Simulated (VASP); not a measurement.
# A vacancy on the O site in HfO2

Wanted: what a vacancy on the O site costs in HfO2 and how the lattice relaxes round it. The start is a cell from a database of measured crystal structures.

Calculated with VASP 6.6.1; PBEsol; plane waves and PAW (Hf, O), in the first sound run; inputs show where later runs differ.

### Step 1. The host crystal

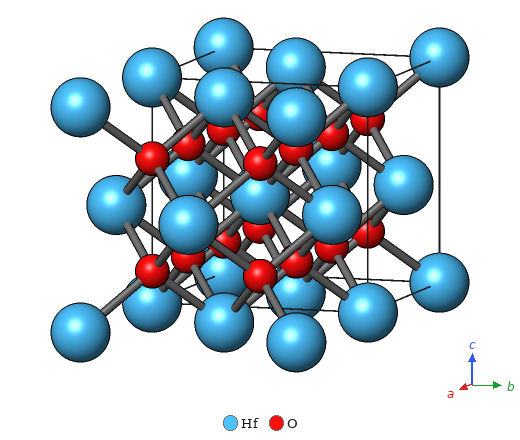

Start, viewed slightly off an axis; hafnium blue, oxygen red. 2×1×1 cells are drawn. This picture shows the conventional cell, with its axes. Some periodic images of atoms are drawn too.

### Step 2. The host at zero pressure

The later steps need the crystal at this functional's own lattice; a raised cutoff keeps the stress reliable while the cell changes.

The input, INCAR:

```
SYSTEM = HfO2
PREC = Accurate
ENCUT = 520
EDIFF = 1E-06
NELM = 120
ISMEAR = 0
SIGMA = 0.05
LREAL = .FALSE.
ALGO = Normal
GGA = PS
NBANDS = 14
LASPH = .TRUE.
LORBIT = 11
LWAVE = .FALSE.
LCHARG = .FALSE.
IBRION = 2
NSW = 40
ISIF = 3
EDIFFG = -0.02
POTIM = 0.4
```

The input, POSCAR:

```
HfO2
1.0
    0.0000000000      2.5575000000      2.5575000000
    2.5575000000      0.0000000000      2.5575000000
    2.5575000000      2.5575000000      0.0000000000
Hf O
1 2
Direct
    0.0000000000      0.0000000000      0.0000000000
    0.7500000000      0.7500000000      0.7500000000
    0.2500000000      0.2500000000      0.2500000000
```

The input, KPOINTS:

```
Automatic mesh
0
Gamma
5 5 5
0 0 0
```

Potentials, in the order of the species: Hf and O (PBE family, release 64).

On the command line:

```sh
export OMP_NUM_THREADS=5
mpirun -np 1 vasp_std
```

What it wrote:

```text
[banner, memory and clock lines left out]
running    1 mpi-ranks, on    1 nodes
 distrk:  each k-point on    1 cores,    1 groups
 distr:  one band on    1 cores,    1 groups
 Offloading initialized ...    1 GPUs detected
 POSCAR found type information on POSCAR HfO
 POSCAR found :  2 types and       3 ions
|                                                                             |
|               ----> ADVICE to this user running VASP <----                  |
|                                                                             |
|     You enforced a specific xc type in the INCAR file but a different       |
|     [... a line on the potential file left out ...]
|     I HOPE YOU KNOW WHAT YOU ARE DOING!                                     |
|                                                                             |

 LDA part: xc-table for (Slater+PW92), standard interpolation
 POSCAR, INCAR and KPOINTS ok, starting setup
 FFT: planning ... GRIDC
 FFT: planning ... GRID_SOFT
 FFT: planning ... GRID
 WAVECAR not read
 entering main loop
       N       E                     dE             d eps       ncg     rms          rms(c)
DAV:   1     0.601211231349E+02    0.60121E+02   -0.78890E+03   280   0.104E+03
DAV:   2    -0.331002493536E+02   -0.93221E+02   -0.86467E+02   390   0.224E+02
DAV:   3    -0.370153498610E+02   -0.39151E+01   -0.38991E+01   352   0.475E+01
DAV:   4    -0.370405001873E+02   -0.25150E-01   -0.25147E-01   316   0.421E+00
DAV:   5    -0.370408328452E+02   -0.33266E-03   -0.33266E-03   334   0.414E-01    0.220E+01
DAV:   6    -0.319389127686E+02    0.51019E+01   -0.14888E+01   322   0.308E+01    0.105E+01
DAV:   7    -0.317372292137E+02    0.20168E+00   -0.42099E-01   298   0.523E+00    0.572E+00
DAV:   8    -0.316320803606E+02    0.10515E+00   -0.16569E-01   298   0.391E+00    0.600E-01
DAV:   9    -0.316311977208E+02    0.88264E-03   -0.67348E-03   370   0.713E-01    0.217E-01
DAV:  10    -0.316311396181E+02    0.58103E-04   -0.10033E-03   310   0.278E-01    0.734E-02
DAV:  11    -0.316311087982E+02    0.30820E-04   -0.10022E-04   322   0.892E-02    0.135E-02
DAV:  12    -0.316311096915E+02   -0.89327E-06   -0.69574E-06   346   0.190E-02
   1 F= -.31631110E+02 E0= -.31631110E+02  d E =-.316311E+02
 curvature:   0.00 expect dE= 0.000E+00 dE for cont linesearch  0.000E+00
 trial: gam= 0.00000 g(F)=  0.105E-47 g(S)=  0.368E+00 ort = 0.000E+00 (trialstep = 0.100E+01)
 search vector abs. value=  0.368E+00
 bond charge predicted
       N       E                     dE             d eps       ncg     rms          rms(c)
DAV:   1    -0.330816994882E+02   -0.14506E+01   -0.26284E+01   310   0.508E+01    0.115E+01
DAV:   2    -0.316639665266E+02    0.14177E+01   -0.49676E+00   310   0.195E+01    0.497E+00
DAV:   3    -0.316179906614E+02    0.45976E-01   -0.15692E-01   292   0.388E+00    0.299E+00
DAV:   4    -0.316017936804E+02    0.16197E-01   -0.16657E-02   304   0.123E+00    0.332E-01
DAV:   5    -0.316009667383E+02    0.82694E-03   -0.16696E-03   370   0.356E-01    0.698E-02
DAV:   6    -0.316009883372E+02   -0.21599E-04   -0.32310E-04   322   0.137E-01    0.303E-02
DAV:   7    -0.316009835321E+02    0.48051E-05   -0.30164E-05   352   0.456E-02    0.121E-02
DAV:   8    -0.316009842105E+02   -0.67845E-06   -0.46893E-07   212   0.611E-03
   2 F= -.31600984E+02 E0= -.31600984E+02  d E =0.301255E-01
 trial-energy change:    0.030125  1 .order    0.049002   -0.368185    0.466190
 step:   0.4751(harm=  0.4413)  dis= 0.00000  next Energy=   -31.720601 (dE=-0.895E-01)
 bond charge predicted
       N       E                     dE             d eps       ncg     rms          rms(c)
DAV:   1    -0.321353514220E+02   -0.53437E+00   -0.70370E+00   292   0.252E+01    0.630E+00
DAV:   2    -0.317399369317E+02    0.39541E+00   -0.15171E+00   304   0.105E+01    0.275E+00
DAV:   3    -0.317264607447E+02    0.13476E-01   -0.37323E-02   298   0.192E+00    0.158E+00
DAV:   4    -0.317225562062E+02    0.39045E-02   -0.32761E-03   328   0.498E-01    0.742E-02
DAV:   5    -0.317224774275E+02    0.78779E-04   -0.23433E-04   346   0.126E-01    0.226E-02
DAV:   6    -0.317224776103E+02   -0.18281E-06   -0.20512E-05   334   0.375E-02    0.111E-02
DAV:   7    -0.317224770222E+02    0.58813E-06   -0.13089E-06   242   0.939E-03
   3 F= -.31722477E+02 E0= -.31722477E+02  d E =-.913673E-01
 curvature:  -0.22 expect dE=-0.150E-04 dE for cont linesearch -0.150E-04
 trial: gam=-0.01341 g(F)=  0.771E-49 g(S)=  0.680E-04 ort = 0.501E-02 (trialstep = 0.895E+00)
 search vector abs. value=  0.127E-07
 reached required accuracy - stopping structural energy minimisation
```

It took 11 s on 1 × NVIDIA H100 80GB HBM3, 81559 MiB with 1 MPI rank of AMD EPYC 7R13 (Zen 3), card shared with another run, shared host; peak memory 1.7 GiB.

The logs omit lines about the potential files and the build; timing stands in the text.

From OUTCAR (step 2):

```text
ion  position               nearest neighbor table
   1  0.000  0.000  0.000-   2 2.21   2 2.21   2 2.21   2 2.21   3 2.21   3 2.21   3 2.21   3 2.21

  LATTYP: Found a face centered cubic cell.
 ALAT       =     5.1150000000

 Subroutine GETGRP returns: Found 48 space group operations
 (whereof 48 operations were pure point group operations)

The static configuration has the point symmetry O_h .

 Found     10 irreducible k-points:

   k-points           NKPTS =     10   k-points in BZ     NKDIM =     10   number of bands    NBANDS=     14

   dimension x,y,z NGX =    28 NGY =   28 NGZ =   28
   dimension x,y,z NGXF=    56 NGYF=   56 NGZF=   56

   ENCUT  =  520.0 eV  38.22 Ry    6.18 a.u.   6.72  6.72  6.72*2*pi/ulx,y,z

   NELECT =      16.0000    total number of electrons

 k-points in reciprocal lattice and weights: Automatic mesh
   0.00000000  0.00000000  0.00000000       0.008
   0.20000000  0.00000000  0.00000000       0.064
   0.40000000  0.00000000  0.00000000       0.064
   0.20000000  0.20000000  0.00000000       0.048
   0.40000000  0.20000000  0.00000000       0.192
  -0.40000000  0.20000000  0.00000000       0.192
  -0.20000000  0.20000000  0.00000000       0.096
   0.40000000  0.40000000  0.00000000       0.048
  -0.40000000  0.40000000  0.00000000       0.096
  -0.40000000  0.40000000  0.20000000       0.192

 average (electrostatic) potential at core
       1 -35.4037       2 -69.0971       3 -69.0971

 E-fermi :   4.7421

 k-point     1 :       0.0000    0.0000    0.0000
  band No.  band energies     occupation
    ...
      4      -0.9445      2.00000
      5      -0.9445      2.00000
      6       4.0179      2.00000
      7       4.0179      2.00000
      8       4.0179      2.00000
      9       8.4426      0.00000
     10       8.4426      0.00000
     11      10.5426      0.00000
     12      15.3880      0.00000
     13      15.3880      0.00000
    ...

 k-point     2 :       0.2000    0.0000    0.0000
  band No.  band energies     occupation
    ...
      4      -0.5717      2.00000
      5       0.0828      2.00000
      6       3.0032      2.00000
      7       3.3739      2.00000
      8       3.3739      2.00000
      9       9.0743      0.00000
     10       9.0743      0.00000
     11      11.6703      0.00000
     12      14.0740      0.00000
     13      14.7774      0.00000
    ...

 k-point     3 :       0.4000    0.0000    0.0000
  band No.  band energies     occupation
    ...
      4       0.0292      2.00000
      5       1.5766      2.00000
      6       1.7234      2.00000
      7       2.7918      2.00000
      8       2.7918      2.00000
      9       9.2848      0.00000
     10       9.2848      0.00000
     11      11.5917      0.00000
     12      14.1081      0.00000
     13      14.3025      0.00000
    ...

  Total       -0.0419897     -0.0419897     -0.0419897      0.0000000      0.0000000     -0.0000000
  in kB       -2.1291641     -2.1291641     -2.1291641      0.0000000      0.0000000     -0.0000000
  external PRESSURE =      -2.1291641 kB  Pullay stress =       0.0000000 kB

  energy-cutoff  :      520.00
  volume of cell :       31.60
      direct lattice vectors                 reciprocal lattice vectors
    -0.000000000  2.509217041  2.509217041    -0.199265345  0.199265345  0.199265345
     2.509217041  0.000000000  2.509217041     0.199265345 -0.199265345  0.199265345
     2.509217041  2.509217041 -0.000000000     0.199265345  0.199265345 -0.199265345

 POSITION                                       TOTAL-FORCE (eV/Angst)
 -----------------------------------------------------------------------------------
      0.00000      0.00000      0.00000        -0.000000     -0.000000      0.000000
      3.76383      3.76383      3.76383        -0.000000      0.000000     -0.000000
      1.25461      1.25461      1.25461         0.000000     -0.000000      0.000000
 -----------------------------------------------------------------------------------
    total drift:                                0.000000      0.000000      0.000000

  FREE ENERGIE OF THE ION-ELECTRON SYSTEM (eV)
  ---------------------------------------------------
  free  energy   TOTEN  =       -31.7224770222 eV

  energy  without entropy=      -31.7224770222  energy(sigma->0) =      -31.72247702

 reached required accuracy - stopping structural energy minimisation

 total charge
# of ion       s       p       d       tot
------------------------------------------
    1        0.473   0.788   2.065   3.325
    2        1.556   3.543   0.000   5.099
    3        1.556   3.543   0.000   5.099
--------------------------------------------------
tot          3.586   7.873   2.065  13.524

[... 3 further parts left out ...]
```

CONTCAR:

```
HfO2
    1.000000000000000
    -0.0000000000000000    2.5092170410915511    2.5092170410915511
     2.5092170410915511    0.0000000000000000    2.5092170410915511
     2.5092170410915511    2.5092170410915511   -0.0000000000000000
  Hf              O
     1     2
Direct
     0.0000000000000000    0.0000000000000000    0.0000000000000000
     0.7500000000000000    0.7500000000000000    0.7500000000000000
     0.2500000000000000    0.2500000000000000    0.2500000000000000
```

The gap is read on the k-mesh alone, so it is an upper bound where the band edges lie off the mesh. The PAW data sets were made with PBE, which is usual practice but a small mismatch for other functionals. The data set Hf keeps the semicore shell frozen, which is cheaper and a little less accurate. The run keeps the 48 symmetry operations of its start, so it cannot find a distortion of lower symmetry.

The steps of the relaxation:

| step | energy less that of the first step (eV) | largest force (eV/Å) | pressure (GPa) | volume (Å³) |
| --- | --- | --- | --- | --- |
| 1 | 0.0000 | 0.0000 | -14.79 | 33.46 |
| 2 | 0.0301 | 0.0000 | 21.15 | 29.62 |
| 3 | -0.0914 | 0.0000 | -0.21 | 31.60 |

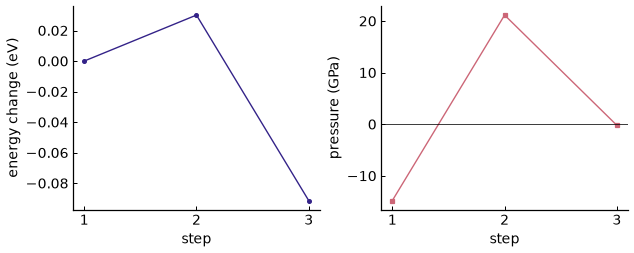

Energy and pressure along the relaxation.

| conventional cell, symmetrised | before | after | change |
| --- | --- | --- | --- |
| a (Å) | 5.115 | 5.018 | -1.9 % |
| b (Å) | 5.115 | 5.018 | -1.9 % |
| c (Å) | 5.115 | 5.018 | -1.9 % |
| volume (Å³/atom) | 11.15 | 10.53 | -5.6 % |

Final coordinates:

```
Hf O
1.0
     0.00000    2.50922    2.50922
     2.50922    0.00000    2.50922
     2.50922    2.50922    0.00000
Hf O
1 2
Direct
  0.00000 0.00000 0.00000
  0.75000 0.75000 0.75000
  0.25000 0.25000 0.25000
```

A gap read on the k-mesh alone can miss the band edges.

Numbers from this step:

```
electronic cycles              : 27
electrons                      : 16
free energy (TOTEN)            : -31.72 eV
Fermi energy                   : 4.742 eV
metallic                       : no
gap on the k-mesh              : 3.995 eV
least direct gap on the k-mesh : 4.374 eV
```

The run ended after 3 ionic steps, 0.091 eV below its first step, once forces and stress met EDIFFG = -0.02.

### Step 3. Relax the host again, on a new basis

The volume changed by more than 5 %, so the plane waves of the start no longer fit; a second relaxation removes that error.

INCAR: that of step 2 with these lines changed.

```diff
@@ -16,3 +16,3 @@
 IBRION = 2
-NSW = 40
+NSW = 30
 ISIF = 3
```

The input, POSCAR:

```
HfO2
1.0
    0.0000000000      2.5092170411      2.5092170411
    2.5092170411      0.0000000000      2.5092170411
    2.5092170411      2.5092170411      0.0000000000
Hf O
1 2
Direct
    0.0000000000      0.0000000000      0.0000000000
    0.7500000000      0.7500000000      0.7500000000
    0.2500000000      0.2500000000      0.2500000000
```

KPOINTS is that of step 2.

What it wrote:

```text
[banner, memory and clock lines left out]
running    1 mpi-ranks, on    1 nodes
 distrk:  each k-point on    1 cores,    1 groups
 distr:  one band on    1 cores,    1 groups
 Offloading initialized ...    1 GPUs detected
 POSCAR found type information on POSCAR HfO
 POSCAR found :  2 types and       3 ions
 [... a notice as in an earlier step ...]

 LDA part: xc-table for (Slater+PW92), standard interpolation
 POSCAR, INCAR and KPOINTS ok, starting setup
 FFT: planning ... GRIDC
 FFT: planning ... GRID_SOFT
 FFT: planning ... GRID
 WAVECAR not read
 entering main loop
       N       E                     dE             d eps       ncg     rms          rms(c)
DAV:   1     0.516839462718E+02    0.51684E+02   -0.77499E+03   280   0.104E+03
DAV:   2    -0.336628049495E+02   -0.85347E+02   -0.79693E+02   404   0.220E+02
DAV:   3    -0.370083563812E+02   -0.33456E+01   -0.33378E+01   334   0.440E+01
DAV:   4    -0.370258993177E+02   -0.17543E-01   -0.17541E-01   340   0.363E+00
DAV:   5    -0.370261042051E+02   -0.20489E-03   -0.20489E-03   328   0.340E-01    0.248E+01
DAV:   6    -0.319977660335E+02    0.50283E+01   -0.14324E+01   310   0.308E+01    0.119E+01
DAV:   7    -0.318149835172E+02    0.18278E+00   -0.30787E-01   316   0.477E+00    0.650E+00
DAV:   8    -0.317204000839E+02    0.94583E-01   -0.12589E-01   298   0.352E+00    0.549E-01
DAV:   9    -0.317196658393E+02    0.73424E-03   -0.54465E-03   370   0.644E-01    0.187E-01
DAV:  10    -0.317196074111E+02    0.58428E-04   -0.83507E-04   298   0.255E-01    0.613E-02
DAV:  11    -0.317195858745E+02    0.21537E-04   -0.77294E-05   328   0.783E-02    0.120E-02
DAV:  12    -0.317195863935E+02   -0.51900E-06   -0.61387E-06   316   0.177E-02
   1 F= -.31719586E+02 E0= -.31719586E+02  d E =-.317196E+02
 curvature:   0.00 expect dE= 0.000E+00 dE for cont linesearch  0.000E+00
 trial: gam= 0.00000 g(F)=  0.138E-48 g(S)=  0.932E-04 ort = 0.000E+00 (trialstep = 0.100E+01)
 search vector abs. value=  0.932E-04
 reached required accuracy - stopping structural energy minimisation
```

Run time: 5.8 s. Hardware: 1 × NVIDIA H100 80GB HBM3, 81559 MiB with 1 MPI rank; peak memory 1.7 GiB.

From OUTCAR (step 3):

```text
  LATTYP: Found a face centered cubic cell.
 ALAT       =     5.0184340822

The static configuration has the point symmetry O_h .

 Found     10 irreducible k-points:

   ENCUT  =  520.0 eV  38.22 Ry    6.18 a.u.   6.60  6.60  6.60*2*pi/ulx,y,z

   NELECT =      16.0000    total number of electrons

 E-fermi :   4.7439

 k-point     1 :       0.0000    0.0000    0.0000
  band No.  band energies     occupation
    ...
      4      -0.9441      2.00000
      5      -0.9441      2.00000
      6       4.0188      2.00000
      7       4.0188      2.00000
      8       4.0188      2.00000
      9       8.4424      0.00000
     10       8.4424      0.00000
     11      10.5427      0.00000
     12      15.3882      0.00000
     13      15.3882      0.00000
    ...

 k-point     2 :       0.2000    0.0000    0.0000
  band No.  band energies     occupation
    ...
      4      -0.5711      2.00000
      5       0.0834      2.00000
      6       3.0041      2.00000
      7       3.3747      2.00000
      8       3.3747      2.00000
      9       9.0743      0.00000
     10       9.0743      0.00000
     11      11.6705      0.00000
     12      14.0741      0.00000
     13      14.7778      0.00000
    ...

  Total       -0.0491491     -0.0491491     -0.0491491     -0.0000000      0.0000000     -0.0000000
  in kB       -2.4921932     -2.4921932     -2.4921932     -0.0000000      0.0000000     -0.0000000
  external PRESSURE =      -2.4921932 kB  Pullay stress =       0.0000000 kB

  energy-cutoff  :      520.00
  volume of cell :       31.60
      direct lattice vectors                 reciprocal lattice vectors
     0.000000000  2.509217041  2.509217041    -0.199265345  0.199265345  0.199265345
     2.509217041  0.000000000  2.509217041     0.199265345 -0.199265345  0.199265345
     2.509217041  2.509217041  0.000000000     0.199265345  0.199265345 -0.199265345

 POSITION                                       TOTAL-FORCE (eV/Angst)
 -----------------------------------------------------------------------------------
      0.00000      0.00000      0.00000        -0.000000     -0.000000      0.000000
      3.76383      3.76383      3.76383        -0.000000     -0.000000     -0.000000
      1.25461      1.25461      1.25461         0.000000      0.000000      0.000000
 -----------------------------------------------------------------------------------
    total drift:                                0.000000      0.000000      0.000000

  FREE ENERGIE OF THE ION-ELECTRON SYSTEM (eV)
  ---------------------------------------------------
  free  energy   TOTEN  =       -31.7195863935 eV

  energy  without entropy=      -31.7195863935  energy(sigma->0) =      -31.71958639

 total charge
# of ion       s       p       d       tot
------------------------------------------
    1        0.473   0.788   2.065   3.326
    2        1.558   3.542   0.000   5.100
    3        1.558   3.542   0.000   5.100
--------------------------------------------------
tot          3.589   7.872   2.065  13.526

[... 5 parts as in an earlier step ...]

[... 6 further parts left out ...]
```

CONTCAR:

```
HfO2
    1.000000000000000
     0.0000000000000000    2.5092170410999999    2.5092170410999999
     2.5092170410999999    0.0000000000000000    2.5092170410999999
     2.5092170410999999    2.5092170410999999    0.0000000000000000
  Hf              O
     1     2
Direct
     0.0000000000000000    0.0000000000000000    0.0000000000000000
     0.7500000000000000    0.7500000000000000    0.7500000000000000
     0.2500000000000000    0.2500000000000000    0.2500000000000000
```

Little changed from the start: no atom moved by 0.005 Å and no cell edge by 0.1 %.

Numbers from this step:

```
electronic cycles              : 12
Fermi energy                   : 4.744 eV
gap on the k-mesh              : 3.994 eV
least direct gap on the k-mesh : 4.373 eV
```

The start already met the threshold, so nothing moved.

(Continued in part 2 of 6.)

[Lines on the potential files, build, host, timing and source positions are cut from VASP's logs without a mark.]

[Logs are printed without paths, hosts, clocks, repeated set-up lines and the standing remarks that a program may print on its own settings, such as how far it seeks lower states.]

[Hosts, paths, dates, database ids (printed as entryN), source tags and the programs' standing remarks are cut or masked in the printed files.]

[Runs that stopped without an error message from VASP are left out.]

[In band tables of VASP the shares of atoms and orbitals are scaled to a sum of 1 inside the atoms' spheres.]
